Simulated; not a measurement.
**MoPd: a trial structure relaxed**

Aim: relax MoPd from this start, structure listed in a database for this formula (P-6m2, No. 187), and see where it ends.

Computed with an electronic-structure code (DFT r2SCAN, scalar-relativistic, plane waves, PAW, unless a step's input says otherwise).

## Step 1: Starting point

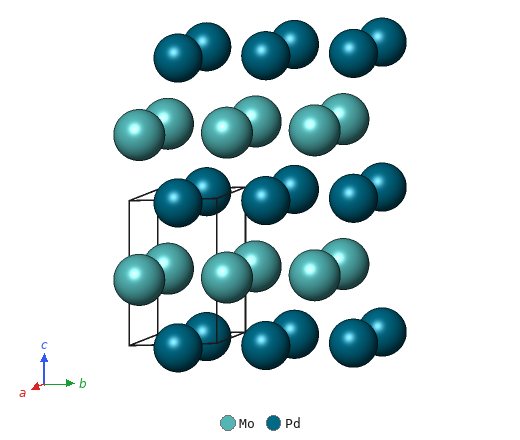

Start, viewed slightly off an axis; molybdenum teal, palladium blue. 2×3×2 cells are drawn. Atoms on the faces are drawn again on the opposite ones.

Structure file:

```xyz
2
Lattice="2.7939 0.0000 0.0000 -1.3969 2.4196 0.0000 0.0000 0.0000 4.5664" Properties=species:S:1:pos:R:3 pbc="T T T"
Mo    1.3969    0.8065    2.2832
Pd    0.0000    1.6131    0.0000
```

## Step 2: Quick check of gap, pressure and forces

input.yaml

```yaml
crystal:
  lattice:
    - [2.7938960766, 0.0, 0.0]
    - [-1.3969480383, 2.4195849779, 0.0]
    - [0.0, 0.0, 4.566371]
  atoms:
    - { symbol: Mo, position: [0.66666667, 0.33333333, 0.5] }
    - { symbol: Pd, position: [0.33333333, 0.66666667, 0.0] }
basis:
  ecutwfc: 500
kpoints:
  mp_grid: { grid: [6, 6, 4] }
hamiltonian:
  xc: r2scan
scf:
  occupations: { method: gaussian, width: 0.1 }
  lower_state_search: "off"
output:
  forces: true
  stress: true
  eigenvalues: true
```

Launch:

```sh
$ dft run input.yaml --threads 1 --pin off --max-ram 2560MiB --backend cpu --events-out ev --progress --plain --runs-dir out
```

The program printed, shortened:

```text
[...]
SCF converged after 8 iterations
Free energy (F): -11953.102222 eV
[...]
E sigma→0 (E₀):  -11953.092421 eV
Entropy (-TS):   -0.019604 eV (-9.802 meV/atom)
Fermi energy:    20.311510 eV
[...]
--- Forces (eV/Å), atoms counted from 1 ---
  atom   1  Mo     0.00000000    -0.00000000     0.00000000
  atom   2  Pd     0.00000000    -0.00000000     0.00000000
[...]
--- Stress (GPa, compression-positive) ---
       -8.152971      -0.000000       0.000000
        0.000000      -8.152971       0.000000
        0.000000       0.000000      -1.260873
  P = ⅓ Tr σ = -5.8556 GPa (-58.556 kbar)
--- Band table (eV; the first three rows and the last of 21) ---
  k-point 0: bands = ["-67.1248", "-42.7977", "-32.1279", "-31.7880", "-31.7880", "-16.1860", "-15.4344", "-15.4344", "12.5313", "14.4109", "16.8383", "16.8383", "17.6704", "17.8817", "17.8817", "19.6513", "19.6513", "20.9800", "22.6537", "22.6537"]
[...]
```

Run time: 3.4 s. Hardware: 1 thread of Arm Neoverse V2, shared host; peak memory 0.38 GiB.

From the probe: pressure -5.9 GPa, largest force 0.00 eV/Å, gap on this mesh none (metal). Stress or forces are large, so a loose relaxation on a coarse mesh comes first.

## Step 3: Coarse relaxation

Edit input.yaml of step 2 so:

```diff
@@ -21 +21,6 @@
   eigenvalues: true
+relax:
+  adjacent_minimum: "off"
+  f_tol: 0.04
+  max_steps: 70
+  cell: { stress_tol: 0.4 }
```

Launch:

```sh
$ dft run input.yaml --threads 1 --pin off --max-ram 2560MiB --backend cpu --events-out ev --progress --plain --runs-dir out
```

The program printed:

```text
Warning: RAYON_NUM_THREADS=1 ignored (pool sized by the plan → 1); use --threads N
Engine: dft, aarch64-unknown-linux-gnu
Pseudopotentials: kind: paw
Pseudopotential: Mo, paw, valence charge 14, recommended cutoff 500 eV (meta_gga), Mo.paw
Pseudopotential: Pd, paw, valence charge 18, recommended cutoff 500 eV (meta_gga), Pd.paw
Functional definition: r2SCAN
  parameter k0 = 0.174
  parameter k1 = 0.065
  parameter a1 = 4.9479
  exchange = r2scan_x(k0 = k0, k1 = k1, a1 = a1)
  correlation = r2scan_c
Crystal: 2 atoms, lattice volume = 30.869 Å³
Basis set: ecut = 500 eV, 785 PW (Γ), exchange–correlation on 96×96×144 points (64 copies of the dense FFT grid, shifted against one another)
Bands: 20, of which v1, the nominal top of the filled ones, is band 16 counted from 1 (15 counted from 0)
Symmetry: 12 space group operations
Space group: P-6m2 (ITA 187), of the structure as read, at distance tolerance 3.1e-5 Å
k-points: 21 of 144 (time reversal used)
Non-local potential: Mo, projectors of the file, l = 0: 3, l = 1: 2, l = 2: 2, l = 3: 1
Non-local potential: Pd, projectors of the file, l = 0: 2, l = 1: 2, l = 2: 2, l = 3: 1
PAW form: soft (Blöchl's): semilocal exchange-correlation on the pseudo side does not see the compensation charge
PAW frozen core: Mo, regenerated for the run's functional (the file was generated under x = pbe(κ = 0.804, μ = 0.2195149727645171), c = pbe(β = 0.06672455060314922))
PAW frozen core: Pd, regenerated for the run's functional (the file was generated under x = pbe(κ = 0.804, μ = 0.2195149727645171), c = pbe(β = 0.06672455060314922))
PAW one-centre angular grid: Mo, 590 points (default); XC on 160 Gauss nodes
PAW one-centre angular grid: Pd, 590 points (default); XC on 160 Gauss nodes
Initial density: superposition of atomic densities (neutral atoms: chi_scale 0, normalization atom), corrected by the library's trained network
Initial wavefunctions: pseudopotential atomic-orbital guess
Functional: x = r2scan, c = r2scan; τ floored in thin density (d = 2e-4 eV/Å³)
SCF iter   1: F=-11952.862163 eV  HF=-11953.097421 eV  |F-HF|=2.35e-1  |Δ(HF+E_count)|=         —  Δρ=2.22e-2  dr2=2.92e-1  dr2_τ=3.32e-2  ethr=1.77e-3  ⟨swp⟩=5.1  Hψ=1889  notcnv=0
preconditioner: auto → none  [metal: Δε(μ)=0.058 eV  Ē_g=6.216 eV  σ=0.100 eV  W_gap=0.30  n_scr=8 (ndim 8)  ℏωp=26.7 eV  f_vac=0.000  D(μ)=4.19/eV (n_scr^D=66)  sad-step TF]
SCF iter   2: F=-11953.064186 eV  HF=-11953.104974 eV  |F-HF|=4.08e-2  |Δ(HF+E_count)|=   7.55e-3  Δρ=1.37e-2  dr2=5.24e-2  dr2_τ=1.46e-2  ethr=9.13e-4  ⟨swp⟩=2.0  Hψ=744  notcnv=0
SCF iter   3: F=-11953.101796 eV  HF=-11953.101163 eV  |F-HF|=6.32e-4  |Δ(HF+E_count)|=   3.81e-3  Δρ=4.30e-3  dr2=1.84e-3  dr2_τ=2.01e-4  ethr=1.64e-4  ⟨swp⟩=2.1  Hψ=681  notcnv=0
SCF iter   4: F=-11953.101476 eV  HF=-11953.102101 eV  |F-HF|=6.26e-4  |Δ(HF+E_count)|=   9.38e-4  Δρ=1.64e-3  dr2=9.78e-4  dr2_τ=7.29e-5  ethr=5.74e-6  ⟨swp⟩=2.5  Hψ=773  notcnv=0
SCF iter   5: F=-11953.102170 eV  HF=-11953.102219 eV  |F-HF|=4.88e-5  |Δ(HF+E_count)|=   1.18e-4  Δρ=3.59e-4  dr2=7.36e-5  dr2_τ=3.79e-6  ethr=3.06e-6  ⟨swp⟩=2.0  Hψ=594  notcnv=0
SCF iter   6: F=-11953.102222 eV  HF=-11953.102222 eV  |F-HF|=4.06e-7  |Δ(HF+E_count)|=   2.44e-6  Δρ=9.53e-5  dr2=1.72e-6  dr2_τ=1.02e-7  ethr=2.30e-7  ⟨swp⟩=2.3  Hψ=539  notcnv=0
SCF iter   7: F=-11953.102222 eV  HF=-11953.102222 eV  |F-HF|=1.17e-7  |Δ(HF+E_count)|=   9.51e-7  Δρ=4.21e-5  dr2=4.01e-7  dr2_τ=1.52e-8  ethr=5.38e-9  ⟨swp⟩=2.0  Hψ=585  notcnv=0
SCF iter   8: F=-11953.102222 eV  HF=-11953.102223 eV  |F-HF|=3.67e-8  |Δ(HF+E_count)|=   5.63e-8  Δρ=8.83e-6  dr2=4.35e-8  dr2_τ=2.23e-9  ethr=3.13e-10  ⟨swp⟩=5.2  Hψ=1706  notcnv=0
SCF 1 converged in 8 iterations: F = -11953.102222 eV  dr2 = 4.35e-8
relax step   1: F+E_penalty+E_count = -11953.10222249 eV  Δ(F+E_penalty+E_count) = +0.000e0 eV  max|allowed force component| = 6.939e-18 eV/Å  Δτ_max = 0.0000 Å  P = -5.856 GPa  Ω = 30.869 Å³  (8 SCF iters, dr2 threshold 1.00e-7 eV, accepted)
Crystal: 2 atoms, lattice volume = 28.839 Å³
Basis set: ecut = 500 eV, 713 PW (Γ), exchange–correlation on 96×96×144 points (64 copies of the dense FFT grid, shifted against one another)
Initial density: handed on by an earlier stage of this run
Initial wavefunctions: those handed on with the density
iter 1 solved again at ethr=5.61e-4 eV; its pass at ethr=3.10e-3 eV (dr2=1.80e-1 eV) is discarded
SCF iter   1: F=-11952.931466 eV  HF=-11952.835617 eV  |F-HF|=9.58e-2  |Δ(HF+E_count)|=         —  Δρ=1.68e-2  dr2=1.78e-1  dr2_τ=2.40e-1  ethr=5.61e-4  ⟨swp⟩=1.0  Hψ=2455  notcnv=0
preconditioner: auto → Kerker (q_TF=auto, 2.776 Å⁻¹)  [metal: Δε(μ)=0.112 eV  Ē_g=6.481 eV  σ=0.100 eV  W_gap=0.46  n_scr=10 (ndim 8)  ℏωp=27.7 eV  f_vac=0.000  D(μ)=3.52/eV (n_scr^D=42)]
SCF iter   2: F=-11953.069728 eV  HF=-11953.091448 eV  |F-HF|=2.17e-2  |Δ(HF+E_count)|=   2.56e-1  Δρ=1.04e-2  dr2=2.90e-2  dr2_τ=8.77e-3  ethr=5.57e-4  ⟨swp⟩=2.0  Hψ=751  notcnv=0
SCF iter   3: F=-11953.088567 eV  HF=-11953.089452 eV  |F-HF|=8.84e-4  |Δ(HF+E_count)|=   2.00e-3  Δρ=3.53e-3  dr2=2.63e-3  dr2_τ=1.76e-4  ethr=9.07e-5  ⟨swp⟩=1.0  Hψ=659  notcnv=0
SCF iter   4: F=-11953.087961 eV  HF=-11953.089642 eV  |F-HF|=1.68e-3  |Δ(HF+E_count)|=   1.91e-4  Δρ=1.91e-3  dr2=1.88e-3  dr2_τ=7.24e-5  ethr=8.22e-6  ⟨swp⟩=2.0  Hψ=831  notcnv=0
SCF iter   5: F=-11953.089443 eV  HF=-11953.089461 eV  |F-HF|=1.77e-5  |Δ(HF+E_count)|=   1.81e-4  Δρ=2.60e-4  dr2=2.97e-5  dr2_τ=1.73e-6  ethr=5.88e-6  ⟨swp⟩=1.0  Hψ=504  notcnv=0
SCF iter   6: F=-11953.089459 eV  HF=-11953.089458 eV  |F-HF|=1.70e-7  |Δ(HF+E_count)|=   2.65e-6  Δρ=4.87e-5  dr2=5.83e-7  dr2_τ=3.58e-8  ethr=9.27e-8  ⟨swp⟩=2.0  Hψ=582  notcnv=0
SCF iter   7: F=-11953.089459 eV  HF=-11953.089459 eV  |F-HF|=4.65e-8  |Δ(HF+E_count)|=   3.48e-7  Δρ=1.81e-5  dr2=1.24e-7  dr2_τ=1.26e-8  ethr=6.25e-10  ⟨swp⟩=5.4  Hψ=1749  notcnv=0
SCF 2 converged in 7 iterations: F = -11953.089459 eV  dr2 = 1.24e-7
relax step   2: F+E_penalty+E_count = -11953.08945864 eV  Δ(F+E_penalty+E_count) = +1.276e-2 eV  max|allowed force component| = 1.156e-17 eV/Å  Δτ_max = 0.0000 Å  P = +11.026 GPa  Ω = 28.839 Å³  energy of the carried Pulay correction = +2.245e-3 eV  (7 SCF iters, dr2 threshold 2.00e-7 eV, rejected (line search))
Crystal: 2 atoms, lattice volume = 30.118 Å³
Basis set: ecut = 500 eV, 749 PW (Γ), exchange–correlation on 96×96×144 points (64 copies of the dense FFT grid, shifted against one another)
iter 1 solved again at ethr=3.28e-4 eV; its pass at ethr=3.10e-3 eV (dr2=1.05e-1 eV) is discarded
SCF iter   1: F=-11953.036577 eV  HF=-11953.016291 eV  |F-HF|=2.03e-2  |Δ(HF+E_count)|=         —  Δρ=1.30e-2  dr2=1.05e-1  dr2_τ=8.99e-2  ethr=3.28e-4  ⟨swp⟩=1.0  Hψ=2711  notcnv=0
preconditioner: auto → Kerker (q_TF=auto, 2.756 Å⁻¹)  [metal: Δε(μ)=0.032 eV  Ē_g=6.248 eV  σ=0.100 eV  W_gap=0.18  n_scr=10 (ndim 8)  ℏωp=27.1 eV  f_vac=0.000  D(μ)=3.98/eV (n_scr^D=66)]
SCF iter   2: F=-11953.109007 eV  HF=-11953.133807 eV  |F-HF|=2.48e-2  |Δ(HF+E_count)|=   1.18e-1  Δρ=9.55e-3  dr2=2.98e-2  dr2_τ=6.32e-3  ethr=3.28e-4  ⟨swp⟩=2.0  Hψ=747  notcnv=0
SCF iter   3: F=-11953.130467 eV  HF=-11953.131147 eV  |F-HF|=6.80e-4  |Δ(HF+E_count)|=   2.66e-3  Δρ=2.75e-3  dr2=1.60e-3  dr2_τ=1.28e-4  ethr=9.33e-5  ⟨swp⟩=1.0  Hψ=626  notcnv=0
SCF iter   4: F=-11953.129722 eV  HF=-11953.131225 eV  |F-HF|=1.50e-3  |Δ(HF+E_count)|=   7.83e-5  Δρ=1.99e-3  dr2=1.72e-3  dr2_τ=1.07e-4  ethr=4.99e-6  ⟨swp⟩=2.0  Hψ=849  notcnv=0
SCF iter   5: F=-11953.130900 eV  HF=-11953.131036 eV  |F-HF|=1.36e-4  |Δ(HF+E_count)|=   1.89e-4  Δρ=6.52e-4  dr2=1.68e-4  dr2_τ=6.82e-6  ethr=4.99e-6  ⟨swp⟩=1.0  Hψ=511  notcnv=0
SCF iter   6: F=-11953.131007 eV  HF=-11953.131012 eV  |F-HF|=4.57e-6  |Δ(HF+E_count)|=   2.42e-5  Δρ=1.24e-4  dr2=6.03e-6  dr2_τ=2.43e-7  ethr=5.26e-7  ⟨swp⟩=2.4  Hψ=747  notcnv=0
SCF iter   7: F=-11953.131017 eV  HF=-11953.131017 eV  |F-HF|=1.90e-9  |Δ(HF+E_count)|=   5.59e-6  Δρ=1.55e-5  dr2=6.56e-8  dr2_τ=6.63e-9  ethr=1.89e-8  ⟨swp⟩=2.8  Hψ=673  notcnv=0
SCF iter   8: F=-11953.131010 eV  HF=-11953.131010 eV  |F-HF|=1.96e-9  |Δ(HF+E_count)|=   7.42e-6  Δρ=3.53e-6  dr2=3.23e-9  dr2_τ=1.82e-10  ethr=2.05e-10  ⟨swp⟩=2.4  Hψ=701  notcnv=0
SCF iter   9: F=-11953.131010 eV  HF=-11953.131010 eV  |F-HF|=4.27e-10  |Δ(HF+E_count)|=   2.68e-9  Δρ=1.54e-6  dr2=7.35e-10  dr2_τ=3.41e-11  ethr=4.00e-12  ⟨swp⟩=4.1  Hψ=1419  notcnv=0
SCF 3 converged in 9 iterations: F = -11953.131010 eV  dr2 = 7.35e-10
relax step   3: F+E_penalty+E_count = -11953.13100974 eV  Δ(F+E_penalty+E_count) = -2.879e-2 eV  max|allowed force component| = 3.469e-17 eV/Å  Δτ_max = 0.0000 Å  P = -0.452 GPa  Ω = 30.118 Å³  energy of the carried Pulay correction = +7.991e-4 eV  (9 SCF iters, accepted)
Crystal: 2 atoms, lattice volume = 30.037 Å³
iter 1 solved again at ethr=5.50e-7 eV; its pass at ethr=3.10e-3 eV (dr2=1.76e-4 eV) is discarded
SCF iter   1: F=-11953.131630 eV  HF=-11953.129927 eV  |F-HF|=1.70e-3  |Δ(HF+E_count)|=         —  Δρ=9.27e-4  dr2=1.69e-4  dr2_τ=1.59e-3  ethr=5.50e-7  ⟨swp⟩=3.1  Hψ=2553  notcnv=0
preconditioner: auto → Kerker (q_TF=auto, 2.757 Å⁻¹)  [metal: Δε(μ)=0.028 eV  Ē_g=6.242 eV  σ=0.100 eV  W_gap=0.15  n_scr=10 (ndim 8)  ℏωp=27.1 eV  f_vac=0.000  D(μ)=3.53/eV (n_scr^D=42)]
SCF iter   2: F=-11953.131826 eV  HF=-11953.131819 eV  |F-HF|=6.84e-6  |Δ(HF+E_count)|=   1.89e-3  Δρ=4.23e-4  dr2=1.96e-5  dr2_τ=5.17e-6  ethr=5.28e-7  ⟨swp⟩=2.0  Hψ=761  notcnv=0
SCF iter   3: F=-11953.131828 eV  HF=-11953.131825 eV  |F-HF|=2.66e-6  |Δ(HF+E_count)|=   6.57e-6  Δρ=2.39e-4  dr2=6.78e-6  dr2_τ=4.62e-7  ethr=6.12e-8  ⟨swp⟩=1.1  Hψ=423  notcnv=0
SCF iter   4: F=-11953.131828 eV  HF=-11953.131829 eV  |F-HF|=6.46e-7  |Δ(HF+E_count)|=   3.70e-6  Δρ=5.95e-5  dr2=1.16e-6  dr2_τ=6.41e-8  ethr=2.12e-8  ⟨swp⟩=2.7  Hψ=760  notcnv=0
SCF iter   5: F=-11953.131829 eV  HF=-11953.131829 eV  |F-HF|=1.60e-9  |Δ(HF+E_count)|=   7.29e-8  Δρ=2.45e-5  dr2=1.29e-7  dr2_τ=1.22e-8  ethr=6.25e-10  ⟨swp⟩=2.5  Hψ=1539  notcnv=0
SCF 4 converged in 5 iterations: F = -11953.131829 eV  dr2 = 1.29e-7
relax step   4: F+E_penalty+E_count = -11953.13182921 eV  Δ(F+E_penalty+E_count) = -8.195e-4 eV  max|allowed force component| = 3.469e-18 eV/Å  Δτ_max = 0.0000 Å  P = +0.209 GPa  Ω = 30.037 Å³  energy of the carried Pulay correction = +8.789e-4 eV  (5 SCF iters, dr2 threshold 2.00e-7 eV, accepted)
Basis set: ecut = 500 eV, 749 PW (Γ), exchange–correlation on 80×80×144 points (64 copies of the dense FFT grid, shifted against one another)
Initial wavefunctions: pseudopotential atomic-orbital guess (no wavefunctions were taken with the density)
iter 1 solved again at ethr=1.40e-8 eV; its pass at ethr=3.10e-3 eV (dr2=4.47e-6 eV) is discarded
SCF iter   1: F=-11953.130961 eV  HF=-11953.130958 eV  |F-HF|=3.79e-6  |Δ(HF+E_count)|=         —  Δρ=1.53e-4  dr2=9.15e-7  dr2_τ=6.93e-6  ethr=1.40e-8  ⟨swp⟩=4.0  Hψ=3250  notcnv=0
preconditioner: auto → Kerker (q_TF=auto, 2.757 Å⁻¹)  [metal: Δε(μ)=0.031 eV  Ē_g=6.237 eV  σ=0.100 eV  W_gap=0.17  n_scr=10 (ndim 8)  ℏωp=27.1 eV  f_vac=0.000  D(μ)=3.52/eV (n_scr^D=42)]
SCF iter   2: F=-11953.130964 eV  HF=-11953.130963 eV  |F-HF|=9.13e-7  |Δ(HF+E_count)|=   5.23e-6  Δρ=8.12e-5  dr2=3.45e-7  dr2_τ=3.32e-7  ethr=2.86e-9  ⟨swp⟩=2.5  Hψ=679  notcnv=0
SCF iter   3: F=-11953.130964 eV  HF=-11953.130964 eV  |F-HF|=2.94e-7  |Δ(HF+E_count)|=   1.05e-6  Δρ=2.59e-5  dr2=3.39e-7  dr2_τ=2.76e-8  ethr=1.08e-9  ⟨swp⟩=2.1  Hψ=609  notcnv=0
SCF iter   4: F=-11953.130964 eV  HF=-11953.130964 eV  |F-HF|=1.15e-10  |Δ(HF+E_count)|=   2.52e-8  Δρ=7.28e-6  dr2=1.32e-8  dr2_τ=1.25e-9  ethr=1.06e-9  ⟨swp⟩=1.0  Hψ=420  notcnv=0
SCF iter   5: F=-11953.130964 eV  HF=-11953.130964 eV  |F-HF|=2.71e-10  |Δ(HF+E_count)|=   7.77e-9  Δρ=2.06e-6  dr2=1.27e-9  dr2_τ=1.42e-10  ethr=4.00e-12  ⟨swp⟩=3.0  Hψ=1668  notcnv=0
SCF 5 converged in 5 iterations: F = -11953.130964 eV  dr2 = 1.27e-9
relax step   5: F+E_penalty+E_count = -11953.13096384 eV  Δ(F+E_penalty+E_count) = +8.654e-4 eV  max|allowed force component| = 6.939e-18 eV/Å  Δτ_max = 0.0000 Å  P = +0.190 GPa  Ω = 30.037 Å³  stress off target by 2.00e-1 GPa  SCF on the basis re-selected at this cell (its energy is not comparable with the rows above)  (5 SCF iters)
basis re-selected at this cell: Δ(F+E_penalty+E_count) = +8.654e-4 eV, ΔP = -0.018 GPa vs the last step (what re-selecting the basis moved, of the pressure what is left beyond the Pulay correction that the steps carried, after the strain that the cell walked since its last selection, with what the two solves' SCF thresholds leave and, on support functions, any second-order correction that the steps lacked; it is no measure of the basis error at this ecutwfc). The dense FFT grid was sized anew with the basis: this SCF ran on 20×20×36 points, the steps before it on 24×24×36, so part of this shift can come from that change (see relax.cell in the input reference). This SCF's stress stands 2.00e-1 GPa from its target on what of the cell is left free (relax.cell.stress_tol is 4.00e-1 GPa) and its largest allowed force component is 6.94e-18 eV/Å (relax.f_tol is 4.00e-2 eV/Å): within both
SCF converged after 5 iterations
Free energy (F): -11953.130964 eV
Harris-Foulkes:  -11953.130964 eV  (|F-HF|=2.71e-10)
Internal energy: -11953.113357 eV  (E = F + TS)
E sigma→0 (E₀):  -11953.122161 eV
Entropy (-TS):   -0.017606 eV (-8.803 meV/atom)
Fermi energy:    21.046869 eV
--- Per-component energies (eV) ---
  E_band       = -214.768288
  E_kinetic    = 955.083510
  E_local      = -2617.784142  (includes V_loc(G=0)·N_el)
  E_nonlocal   = 359.006820
  E_hartree    = 1017.722453
  E_xc         = -339.173102
  E_vxc        = -489.850228  (∫ρ·V_xc dr)
  E_paw        = -6988.500443  (= ΣΔE_a)
  E_vpaw       = -491.095023  (= ΣTr[D̂ρ^β])
  E_aug_tail   = 0.000114  (compensation charges beyond the density's cutoff)
  E_vtau       = 34.424473  (kinetic-family band-sum trace: ∫τ·v_τ [+ j·A + Jᵃ·Aᵃ] dr)
  E_ewald      = -4338.795278
  E_core_change = -0.673290  (= ΣΔE_core)
  E_smearing   = -0.017606  (= −TS)
  E_closure    = -0.000000  (closes the sum)
  Σ components = -11953.130964   (vs F -11953.130964, Δ=0.00e0)
--- Forces (eV/Å), atoms counted from 1 ---
  atom   1  Mo     0.00000000    -0.00000000     0.00000000
  atom   2  Pd     0.00000000     0.00000000     0.00000000
  max |Σ_I F_I| component: 1.16e-17 eV/Å
--- Stress (GPa, compression-positive) ---
        0.200337      -0.000000       0.000000
        0.000000       0.200337       0.000000
        0.000000       0.000000       0.170232
  P = ⅓ Tr σ = 0.1903 GPa (1.903 kbar)
--- Band table (eV; the first three rows and the last of 21) ---
  k-point 0: bands = ["-66.4405", "-42.1377", "-31.4284", "-31.0841", "-31.0841", "-15.5174", "-14.6682", "-14.6682", "13.0822", "14.9494", "17.4651", "17.4651", "18.0438", "18.7010", "18.7010", "20.2612", "20.2612", "21.4056", "23.5025", "23.5025"]
  k-point 1: bands = ["-66.4405", "-42.1385", "-31.4245", "-31.0840", "-31.0840", "-15.5302", "-14.6683", "-14.6683", "13.6714", "15.0698", "17.4212", "17.4212", "17.7222", "18.5867", "18.5867", "19.9771", "20.5027", "20.5027", "23.4915", "23.4915"]
  k-point 2: bands = ["-66.4405", "-42.1394", "-31.4208", "-31.0840", "-31.0840", "-15.5431", "-14.6685", "-14.6685", "14.6306", "15.1525", "17.0630", "17.3871", "17.3871", "18.4723", "18.4723", "18.8012", "20.7564", "20.7564", "23.4547", "23.4547"]
  k-point 20: bands = ["-66.3946", "-41.8738", "-31.3724", "-31.3284", "-31.3240", "-15.6471", "-15.6457", "-15.2794", "16.1465", "16.3140", "16.5801", "16.8324", "17.2616", "19.3784", "19.7555", "20.2273", "21.2851", "23.1880", "27.8243", "30.4076"]
--- Relaxed structure (4 steps of the walk, 3 accepted, 1 SCFs on fresh bases) ---
  F+E_penalty+E_count = -11953.13096384 eV   max|allowed force component| = 6.939e-18 eV/Å   (the final SCF, on the basis selected at the relaxed cell)
  cell:  # Å, volume = 30.0375 Å³
    - [2.741449404871227, 0.0, 0.0]
    - [-1.3707247024356135, 2.374164827808213, 0.0]
    - [0.0, 0.0, 4.615003790731125]
  atoms:
    - { symbol: Mo, position: [0.6666666666666665, 0.33333333333333337, 0.5] }
    - { symbol: Pd, position: [0.3333333333333333, 0.6666666666666666, 0.0] }
```

Run time: 16 s. Hardware: 1 thread of Arm Neoverse V2, shared host; peak memory 0.39 GiB.

Relaxation path:

```csv
step,E - E(step 1) (eV/cell),largest force component (eV/Å),pressure (GPa),volume (Å³)
1,0.0000,0.0000,-5.86,30.87
2,0.0128,0.0000,11.03,28.84
3,-0.0288,0.0000,-0.45,30.12
4,-0.0296,0.0000,0.21,30.04
5,-0.0287,0.0000,0.19,30.04
```

Step 1 is the start. Step 5 repeats the geometry before it on a plane-wave basis chosen anew for that cell, so its energy need not be comparable with the rows above. Step 2 was tried and not accepted.

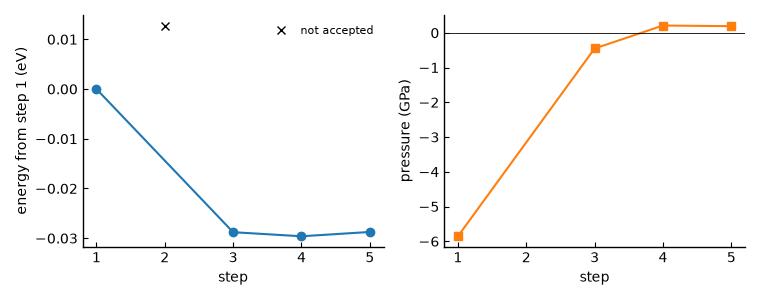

Energy and pressure along the relaxation.

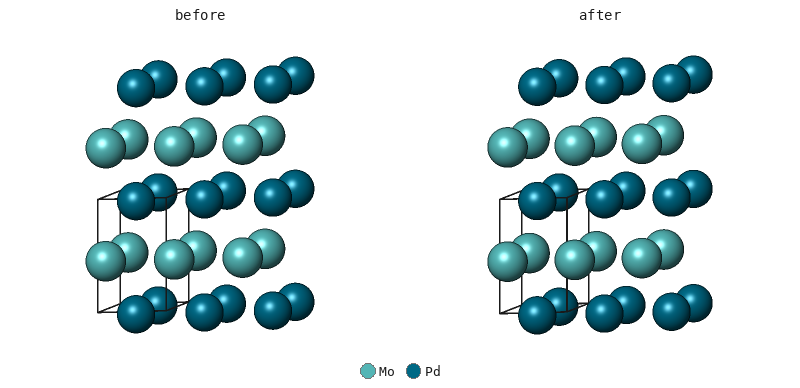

Before and after, at one scale. The change is too small to see at this scale.

|  | before | after | change |
| --- | --- | --- | --- |
| a (Å) | 2.794 | 2.741 | -1.9 % |
| b (Å) | 2.794 | 2.741 | -1.9 % |
| c (Å) | 4.566 | 4.615 | +1.1 % |
| volume (Å³/atom) | 15.43 | 15.02 | -2.7 % |
| shortest distance (Å) | 2.794 | 2.741 | -1.9 % |
| space group (0.01 Å) | P-6m2 | P-6m2 | same |

The run keeps the 12 symmetry operations of the start, so it could not have lowered the symmetry.

(Continued in part 2 of 2.)
